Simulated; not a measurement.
**Field-gradient calculation, with input and output: Bi2Se3**

System: Bi2Se3 (R-3m, 5 atoms in the cell).
Method: DFT, PBE, all-electron PAW with datasets made for the crystal, scalar-relativistic, no spin polarisation.

It belongs to a series of runs on one base structure; here: all-electron datasets made for the crystal at the relaxed positions.

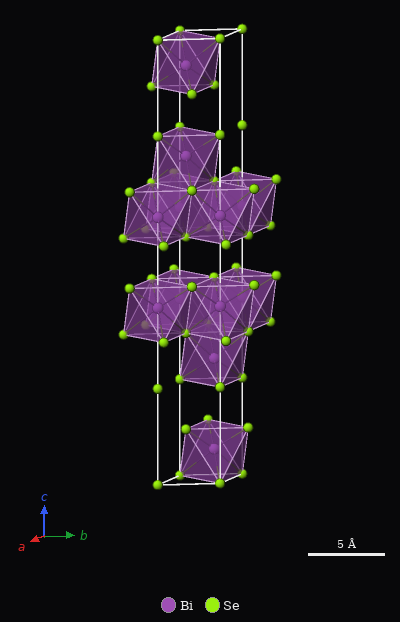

The structure as given in the input (polyhedral view of the cell 3 times as large as that of the calculation, set on its symmetry axes, seen slightly off an axis; polyhedra are completed across the faces of the cell).

The input:
```yaml
crystal:
  lattice:
    - [2.0956832629, 1.209943296, 9.9762290674]
    - [-2.0956832629, 1.209943296, 9.9762290674]
    - [0.0, -2.419886592, 9.9762290674]
  atoms:
    - { symbol: Bi, position: [0.39817577, 0.39817577, 0.39817577] }
    - { symbol: Bi, position: [0.60182423, 0.60182423, 0.60182423] }
    - { symbol: Se, position: [0.0, 0.0, 0.0] }
    - { symbol: Se, position: [0.2163229471, 0.2163229471, 0.2163229471] }
    - { symbol: Se, position: [0.7836770529, 0.7836770529, 0.7836770529] }
kpoints:
  mp_grid: { grid: [8, 8, 8] }
scf:
  occupations: { method: fermi_dirac, width: 0.02 }
hamiltonian:
  xc: pbe
  pseudopotentials: { kind: all_electron, datasets: crystal }
output:
  forces: true
  stress: true
  populations: false
  efg: { quadrupole_moments_barn: { Bi: -0.516 }, contact_densities: true }
```

Hardware: 4 threads of Intel Xeon (Granite Rapids), 192 GiB of memory available, shared host.

Run as:
```bash
dft run input.yaml --threads 4 --pin off --max-ram 10240MiB --backend cpu --events-out ev --progress --plain --runs-dir out
```

Log:
```
basis.fft_grid_basis auto: the FFT boxes are laid along the combinations [[1, 0, -1], [0, 1, -1], [0, 0, 1]] of the cell's own vectors, 4.191, 4.191 and 10.266 Å long. The dense box has 24×24×54 points. Along the cell's own vectors, as sized, it would have 54×54×54, 5.06 times as many. Of the 12 symmetry operations that the crystal satisfies within crystal.symmetry.tolerance (time reversal apart; of a slab, those that keep its plane) the dense box along the cell's own vectors carries 12, and the one as laid loses 8 of those. basis.fft_grid_basis: typed keeps the cell's own vectors: state it where this run's energies or levels are differenced outside the engine with another run's, or held beside a run that keeps those vectors.
hamiltonian.pseudopotentials.datasets: crystal makes datasets for this crystal and solves the spheres of its atoms anew in each pass: cutoff 240.0 eV, the density's 960.0 eV; recipe 044c1c439183.33, for an error of 0.50 meV an atom under PBE, 2.5 meV for the cell; an energy difference from a run of another recipe may be off by several times the error for the cell, under r2SCAN by more, where some 0.1 meV an atom stays at smaller errors; Se in spheres of 1.376 Å, 6 of its electrons in bands; Bi in spheres of 1.376 Å, 15 of its electrons in bands
Bi: output.efg is read without spin–orbit coupling, which moves field gradients at and beside such atoms by some per cent and up to a factor of two; PAW files take it under magnetization.noncollinear and magnetization.spin_orbit
Engine: dft, x86_64-unknown-linux-gnu
Pseudopotentials: kind: all_electron
Pseudopotential: Bi, paw, valence charge 15, recommended cutoff 240 eV (normal), crystal/all_electron/pbe/scalar/gaussian/Bi, Koelling and Harmon's equation, gaussian nucleus
Pseudopotential: Se, paw, valence charge 6, recommended cutoff 240 eV (normal), crystal/all_electron/pbe/scalar/gaussian/Se, Koelling and Harmon's equation, gaussian nucleus
Functional definition: PBE
  parameter kappa = 0.804
  parameter beta = 0.06672455060314922
  exchange = pbe_x(kappa = kappa, mu = beta*pi^2/3)
  correlation = pbe_c(beta = beta)
Crystal: 5 atoms, lattice volume = 151.778 Å³
Basis set: ecut = 240 eV, 1273 PW (Γ), FFT grids on a1−a3, a2−a3, a3, exchange–correlation on 48×48×108 points (8 copies of the dense FFT grid, shifted against one another)
Bands: 29, of which v1, the nominal top of the filled ones, is band 24 counted from 1 (23 counted from 0)
Symmetry: 12 space group operations
Space group: R-3m (ITA 166), of the structure as read, at distance tolerance 5.3e-5 Å
k-points: 65 of 512
Non-local potential: Bi, projectors of the file, l = 0: 1, l = 1: 1, l = 2: 2
Non-local potential: Se, projectors of the file, l = 0: 1, l = 1: 1
PAW form: soft (Blöchl's): semilocal exchange-correlation on the pseudo side does not see the compensation charge
PAW one-centre angular grid: Bi, 590 points (default); XC on its mesh's 1809 points in the sphere
PAW one-centre angular grid: Se, 110 points (default); XC on its mesh's 1903 points in the sphere
Initial density: superposition of atomic densities (neutral atoms: chi_scale 0, normalization atom)
Initial wavefunctions: pseudopotential atomic-orbital guess
Functional: x = pbe(κ = 0.804, μ = 0.2195149727645171), c = pbe(β = 0.06672455060314922)
iter 1 solved again at ethr=7.73e-3 eV; its pass at ethr=1.00e-1 eV (dr2=3.71e0 eV) is discarded
SCF iter   1: F=—  HF=-1369791.778899 eV  |F-HF|=—  |Δ(HF+E_count)|=         —  Δρ=3.10e-2  dr2=3.88e0  ethr=7.73e-3  ⟨swp⟩=3.1  Hψ=9191  notcnv=0
preconditioner: auto → Resta (q_TF=auto, 2.252 Å⁻¹)  ε∞=4.6  [insulator: Δε(μ)=0.979 eV  Ē_g=8.463 eV  σ=0.020 eV  W_gap=1.00  n_scr=30 (ndim 8)  ℏωp=15.9 eV  f_vac=0.009  D(μ)=0.00/eV (n_scr^D=0)  ε∞_Penn≈4.6]
SCF iter   2: F=—  HF=-1369790.963916 eV  |F-HF|=—  |Δ(HF+E_count)|=   8.15e-1  Δρ=1.24e-2  dr2=4.23e-1  ethr=7.73e-3  ⟨swp⟩=3.0  Hψ=4300  notcnv=0
SCF iter   3: F=—  HF=-1369790.897517 eV  |F-HF|=—  |Δ(HF+E_count)|=   6.64e-2  Δρ=6.22e-3  dr2=7.39e-2  ethr=8.82e-4  ⟨swp⟩=3.4  Hψ=5260  notcnv=0
SCF iter   4: F=—  HF=-1369790.896047 eV  |F-HF|=—  |Δ(HF+E_count)|=   1.47e-3  Δρ=2.38e-3  dr2=1.31e-2  ethr=1.54e-4  ⟨swp⟩=3.1  Hψ=4141  notcnv=0
iter 5 solved again at ethr=5.02e-7 eV; its pass at ethr=2.73e-5 eV (dr2=2.41e-4 eV) is discarded
SCF iter   5: F=—  HF=-1369790.901822 eV  |F-HF|=—  |Δ(HF+E_count)|=   5.77e-3  Δρ=3.89e-4  dr2=2.43e-4  ethr=5.02e-7  ⟨swp⟩=3.3  Hψ=9017  notcnv=0
SCF iter   6: F=—  HF=-1369790.901949 eV  |F-HF|=—  |Δ(HF+E_count)|=   1.27e-4  Δρ=1.61e-4  dr2=5.36e-5  ethr=5.02e-7  ⟨swp⟩=3.0  Hψ=3721  notcnv=0
SCF iter   7: F=—  HF=-1369790.902015 eV  |F-HF|=—  |Δ(HF+E_count)|=   6.58e-5  Δρ=4.78e-5  dr2=5.06e-6  ethr=1.12e-7  ⟨swp⟩=3.0  Hψ=4288  notcnv=0
SCF iter   8: F=—  HF=-1369790.902021 eV  |F-HF|=—  |Δ(HF+E_count)|=   6.74e-6  Δρ=2.04e-5  dr2=1.01e-6  ethr=1.06e-8  ⟨swp⟩=3.0  Hψ=4227  notcnv=0
SCF iter   9: F=-1369790.902022 eV  HF=-1369790.902022 eV  |F-HF|=9.52e-8  |Δ(HF+E_count)|=   9.59e-7  Δρ=4.41e-6  dr2=4.37e-8  ethr=2.11e-9  ⟨swp⟩=3.0  Hψ=4252  notcnv=0
SCF 1 converged in 9 iterations: F = -1369790.902024 eV  dr2 = 4.37e-8
  Residual-converged pass: ⟨swp⟩=4.5  Hψ=5133  notcnv=0  max |occ|·‖R‖ = 6.6e-6 eV (tolerance 6.7e-6 eV)  dr2=4.52e-8  dr2_onsite=1.33e-8  max |Δocc| = 6.8e-10
  greatest PAW one-centre occupation: 0.987 electrons in one spin orbital (limit 2), on the Bi atom at site 0 (counted from 0), in its partial waves of l = 2
SCF converged after 9 iterations
Free energy (F): -1369790.902024 eV
Harris-Foulkes:  -1369790.902023 eV  (|F-HF|=9.52e-8)
Internal energy: -1369790.902024 eV  (E = F + TS)
E sigma→0 (E₀):  -1369790.902024 eV
Entropy (-TS):   -0.000000 eV (-0.000 meV/atom)
Past the cutoff: the bands carry plane waves up to 1.75 times it, of which those up to 1.5 times it add -0.000333 eV an atom, each by itself; the spheres take 0.000494 eV an atom off the energy for waves past 1.75 times it
By the cutoff:   a pressure is off by up to 0.007 GPa (1.2 times the spheres' own share and the shells' term, over an atom's volume, and 0.004 GPa: a bound that held against runs at twice the plane waves)
Past the cutoffs: a stress includes 0.0016 GPa for waves and charges beyond them, in addition to the slope of what the spheres take
In the spheres:  the bands' charges fall short by 9.2e-7 e at most (sound up to 1e-3)
Fermi energy:    10.050292 eV
--- Per-component energies (eV) ---
  E_band       = -140.164772
  E_kinetic    = 553.442095
  E_local      = -3212.470747  (includes V_loc(G=0)·N_el)
  E_nonlocal   = 689.789203
  E_hartree    = 1477.693006
  E_xc         = -373.935494
  E_vxc        = -460.704063  (∫ρ·V_xc dr)
  E_paw        = -1374084.434265  (= ΣΔE_a)
  E_vpaw       = -8971.279381  (= ΣTr[D̂ρ^β])
  E_ewald      = -3146.660442
  E_smearing   = -0.000000  (= −TS)
  E_closure    = 8305.674621  (closes the sum)
  Σ components = -1369790.902024   (vs F -1369790.902024, Δ=0.00e0)
  The terms above E_closure are by the made datasets' own strengths, without shells solved beside the bands.
--- Forces (eV/Å), atoms counted from 1 ---
  atom   1  Bi     0.00000000     0.00000000     0.00101387
  atom   2  Bi    -0.00000000     0.00000000    -0.00101387
  atom   3  Se    -0.00000000     0.00000000     0.00000000
  atom   4  Se     0.00000000    -0.00000000     0.00018322
  atom   5  Se    -0.00000000     0.00000000    -0.00018322
  max |Σ_I F_I| component: 5.78e-19 eV/Å
--- Stress (GPa, compression-positive) ---
        0.248723       0.000000       0.000000
        0.000000       0.248723      -0.000000
        0.000000      -0.000000       0.415387
  P = ⅓ Tr σ = 0.3043 GPa (3.043 kbar)
--- PAW observables at the nuclei: V_zz in 10²¹ V/m², potentials from the cell's mean, atoms counted from 1 ---
  atom   1  Bi V_zz =    +0.387350   η = 0.0000   by run symmetry: allowed   C_q = -4.8329 MHz
            electrostatic potential = -17826.995504 V   contact ρ = 17894190.544766 e/Å³
  atom   2  Bi V_zz =    +0.387350   η = 0.0000   by run symmetry: allowed   C_q = -4.8329 MHz
            electrostatic potential = -17826.995504 V   contact ρ = 17894190.544766 e/Å³
  atom   3  Se V_zz =    +7.097194   η = 0.0000   by run symmetry: allowed
            electrostatic potential = -4711.212778 V   contact ρ = 262957.081857 e/Å³
  atom   4  Se V_zz =    -3.179864   η = 0.0000   by run symmetry: allowed
            electrostatic potential = -4711.108467 V   contact ρ = 262963.165060 e/Å³
  atom   5  Se V_zz =    -3.179864   η = 0.0000   by run symmetry: allowed
            electrostatic potential = -4711.108467 V   contact ρ = 262963.165060 e/Å³
--- Band table (eV; the first three rows and the last of 65) ---
  k-point 0: bands = ["-13.0560", "-13.0560", "-13.0545", "-13.0545", "-13.0487", "-13.0466", "-13.0385", "-13.0385", "-13.0361", "-13.0361", "-4.0862", "-3.4781", "-2.5385", "0.5045", "1.3646", "8.0172", "8.1170", "8.2489", "8.2489", "8.3721", "8.3721", "8.8809", "8.8809", "9.8268", "10.2742", "11.5254"]
  k-point 1: bands = ["-13.0577", "-13.0559", "-13.0527", "-13.0512", "-13.0468", "-13.0447", "-13.0405", "-13.0391", "-13.0378", "-13.0361", "-3.9514", "-3.3598", "-2.4688", "0.4313", "1.1857", "7.1861", "7.3829", "7.8389", "7.8806", "8.3322", "8.7324", "8.8385", "9.0709", "9.3836", "11.0886", "11.7420"]
  k-point 2: bands = ["-13.0630", "-13.0603", "-13.0464", "-13.0460", "-13.0444", "-13.0427", "-13.0403", "-13.0388", "-13.0376", "-13.0357", "-3.5616", "-3.0332", "-2.2982", "0.1547", "0.7019", "6.0993", "6.7356", "7.1083", "7.3352", "7.8452", "8.3930", "8.8402", "8.8728", "9.4768", "11.2070", "12.0295"]
  k-point 64: bands = ["-13.0560", "-13.0560", "-13.0545", "-13.0545", "-13.0487", "-13.0466", "-13.0385", "-13.0385", "-13.0361", "-13.0361", "-4.0126", "-3.6421", "-2.3885", "0.2681", "1.5685", "7.6263", "8.2008", "8.2008", "8.4888", "8.4888", "8.6061", "8.7895", "8.7895", "9.5113", "10.5251", "11.6876"]
```

Summary:

| quantity | value |
| --- | --- |
| outcome | converged |
| space group (tolerance 0.01 Å) | R-3m (166) |
| electrons in bands (core shells apart) | 48 |
| free energy | −1369790.9020 eV |
| Fermi energy | 10.050 eV |
| pressure | 0.30 GPa |
| field gradient V_zz (10²¹ V/m²) | Bi 0.39, Bi 0.39, Se 7.10, Se −3.18, Se −3.18 |
| largest force (length of the vector) | 0.001 eV/Å |
| wall time | 4.6 s (CPU time 17 s) |
| peak memory | 0.82 GiB |

Remarks:

The program warns: the field gradients leave out spin–orbit coupling. Spin–orbit coupling is left out, which matters for Bi.
